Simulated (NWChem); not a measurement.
# C2H5Cl (chloroethane): M06-2X/6-311+G(d,p)

What is the vertical singlet–triplet gap of C2H5Cl (chloroethane) at M06-2X/6-311+G**? 

The calculation is run with NWChem 7.3.0.

4 further runs of the same task are left out: 2 that didn't finish, 2 set aside as unsound or not needed. Runs told in other sessions of the task aren't counted.

**Measured values to compare with.**

From NIST CCCBDB, for the gas: dipole moment 2.05 D.

The results are compared with them further down.

## 1. Starting point

C2H5Cl: 8 atoms, total charge 0, spin state singlet. As SMILES, `CCCl`. The coordinates come from a PBE0-D4/def2-TZVP relaxation.

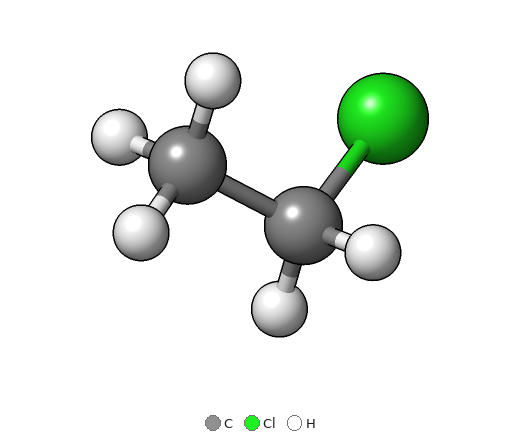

The structure, seen from a chosen angle (carbon grey, chlorine green, hydrogen white).

## 2. Energy and forces at M06-2X/6-311+G(d,p)

File nw.nw:

```
start nw
title "C2H5Cl"
memory total 2200 mb

geometry units angstrom noautosym nocenter noautoz
C    -0.443010    0.585800   -0.310980
C     0.277050   -0.619150    0.237130
Cl    1.866810   -0.174460    0.923480
H    -1.409310    0.279580   -0.722170
H     0.135050    1.058950   -1.106120
H    -0.620590    1.325030    0.471490
H     0.475020   -1.361020   -0.535740
H    -0.281020   -1.094720    1.042920
end

basis spherical bse
* library 6-311+G**
end

dft
xc m06-2x
grid fine
convergence energy 1e-08
maxiter 100
mulliken
end

task dft gradient
```

Command:

```console
$ nwchem nw.nw > nw.out
```

The program printed, shortened:

```text
[...]
          Wavefunction type:  closed shell.
          No. of atoms     :     8
          No. of electrons :    34
[...]
          Charge           :     0
          Spin multiplicity:     1
[...]
          AO basis - number of functions:   104
[...]
              XC Information
              --------------
                       M06-2X Method XC Functional
                     Hartree-Fock (Exact) Exchange  0.540
                        M06-2X Exchange Functional  1.000
                      M06-2X Correlation Potential  1.000
[...]
 d= 0,ls=0.0,diis     1   -539.3629147971 -6.43D+02  6.00D-03  8.37D-01     4.2
[...]
 d= 0,ls=0.0,diis     8   -539.3988210386 -3.33D-09  1.07D-06  6.26D-09    28.3
         Total DFT energy =     -539.398821038643
      One electron energy =     -945.693935157313
           Coulomb energy =      344.035659096630
    Exchange-Corr. energy =      -40.915460088750
 Nuclear repulsion energy =      103.174915110791
[...]
      Total Density - Mulliken Population Analysis
     ---------------------------------------------
    Atom       Charge   Shell Charges
 -----------   ------   -------------------------------------------------------
    1 C    6     6.53   1.11  0.89  0.64  0.73  1.55  0.54  0.91  0.11  0.02  0.04
    2 C    6     6.51   1.11  0.89  0.61  0.74  1.53  0.57  0.90  0.08  0.03  0.07
    3 Cl  17    16.93   0.78  1.19  0.88  1.10  1.00  1.02  7.46 -1.54  1.07  2.93  1.25 -0.11 -0.11  0.03
    4 H    1     0.83   0.27  0.46  0.07  0.02
    5 H    1     0.82   0.27  0.46  0.07  0.02
    6 H    1     0.82   0.27  0.46  0.07  0.02
    7 H    1     0.78   0.28  0.45  0.04  0.02
    8 H    1     0.78   0.28  0.45  0.04  0.02
[...]
  wavefunction    = closed shell
                         DFT ENERGY GRADIENTS
    atom               coordinates                        gradient
                 x          y          z           x          y          z
   1 C      -0.837168   1.107001  -0.587667    0.002531  -0.003714   0.001844
   2 C       0.523549  -1.170024   0.448111    0.002790   0.006160   0.000292
   3 Cl      3.527759  -0.329682   1.745124   -0.004735  -0.001734  -0.001975
   4 H      -2.663210   0.528330  -1.364703   -0.000513  -0.000066  -0.000235
   5 H       0.255207   2.001125  -2.090264   -0.000055   0.000212  -0.000188
   6 H      -1.172745   2.503944   0.890987   -0.000151   0.000243   0.000008
   7 H       0.897658  -2.571955  -1.012402    0.000255  -0.000615  -0.000266
   8 H      -0.531051  -2.068721   1.970833   -0.000121  -0.000485   0.000520
[...]
```

Wall time 40 s (1 thread of Intel Xeon Platinum 8259CL at 2.50GHz (Skylake/Cascade Lake), shared host); peak memory 0.13 GiB.

## 3. The triplet: the energy at UM06-2X/6-311+G(d,p)

File mol.nw:

```
start mol
title "C2H5Cl M06-2X"
memory total 2200 mb
charge 0
geometry units bohr noautosym nocenter noautoz
  C     -0.83716757     1.10700156    -0.58766703
  C      0.52354862    -1.17002393     0.44811076
  Cl     3.52775963    -0.32968162     1.74512428
  H     -2.66320992     0.52832963    -1.36470352
  H      0.25520751     2.00112548    -2.09026386
  H     -1.17274514     2.50394381     0.89098697
  H      0.89765770    -2.57195505    -1.01240187
  H     -0.53105084    -2.06872098     1.97083317
end
basis spherical bse
  C library 6-311+G**
  Cl library 6-311+G**
  H library 6-311+G**
end
dft
  xc m06-2x
  mult 3
  grid fine
  convergence energy 1e-08
  iterations 100
  mulliken
end
task dft energy
```

Command:

```console
$ nwchem mol.nw > mol.out
```

The program printed, shortened:

```text
[...]
          Wavefunction type:  spin polarized.
          No. of atoms     :     8
          No. of electrons :    34
[...]
          Charge           :     0
          Spin multiplicity:     3
[...]
          AO basis - number of functions:   104
[...]
              XC Information
              --------------
                       M06-2X Method XC Functional
                     Hartree-Fock (Exact) Exchange  0.540
                        M06-2X Exchange Functional  1.000
                      M06-2X Correlation Potential  1.000
[...]
 d= 0,ls=0.0,diis     1   -539.0731591003 -6.42D+02  3.90D-02  2.29D-01     5.8
[...]
 d= 0,ls=0.0,diis    17   -539.1379379905 -4.13D-10  4.92D-06  1.71D-11    89.9
[...]
         Total DFT energy =     -539.137937990509
      One electron energy =     -944.560256418978
           Coulomb energy =      343.130897350360
    Exchange-Corr. energy =      -40.883486585197
 Nuclear repulsion energy =      103.174907663305
[...]
      Total Density - Mulliken Population Analysis
     ---------------------------------------------
    Atom       Charge   Shell Charges
 -----------   ------   -------------------------------------------------------
    1 C    6     6.47   1.11  0.89  0.64  0.72  1.54  0.53  0.91  0.08  0.00  0.04
    2 C    6     6.79   1.11  0.89  0.62  0.76  1.54  0.56  1.08 -0.06  0.23  0.06
    3 Cl  17    16.77   0.78  1.19  0.89  1.10  1.06  0.98  7.45 -1.53  1.03  2.71  1.18 -0.25  0.11  0.07
    4 H    1     0.81   0.27  0.45  0.07  0.02
    5 H    1     0.83   0.28  0.46  0.08  0.02
    6 H    1     0.83   0.28  0.46  0.08  0.02
    7 H    1     0.75   0.27  0.42  0.04  0.02
    8 H    1     0.75   0.27  0.42  0.04  0.02
[...]
      <S2> =      2.0051 (Exact =     2.0000)
[...]
```

Wall time 91 s (1 thread of Intel Xeon Platinum 8259CL at 2.50GHz (Skylake/Cascade Lake), shared host); peak memory 0.12 GiB.

## 4. What came out

Level: M06-2X/6-311+G**.

```
                                        quantity          value
                           singlet: total energy  -539.39882 Eh
                          singlet: dipole moment         2.23 D
                            singlet: HOMO energy       -9.73 eV
                            singlet: LUMO energy        0.39 eV
                          singlet: HOMO–LUMO gap       10.12 eV
               singlet: largest force on an atom     0.348 eV/Å
                           triplet: total energy  -539.13794 Eh
                          triplet: dipole moment         0.84 D
     triplet: HOMO energy (highest over α and β)       -2.95 eV
                                   triplet: ⟨S²⟩          2.005
vertical energy of the triplet above the singlet       7.099 eV
```

At this shape the triplet lies 7.10 eV (685 kJ/mol) above the singlet. The largest force (singlet) is 0.35 eV/Å: the shape isn't a stationary point for this species at this level. Mulliken charges (singlet) run from -0.53 on C1 to +0.22 on H7; in a basis this large or diffuse they mean little. At M06-2X/6-311+G**: The measured dipole moment is 2.05 D (NIST CCCBDB); the computed value is 0.18 D (9 %) too high. Mulliken charges (triplet) run from -0.79 on C2 to +0.25 on H7; in a basis this large or diffuse they mean little.
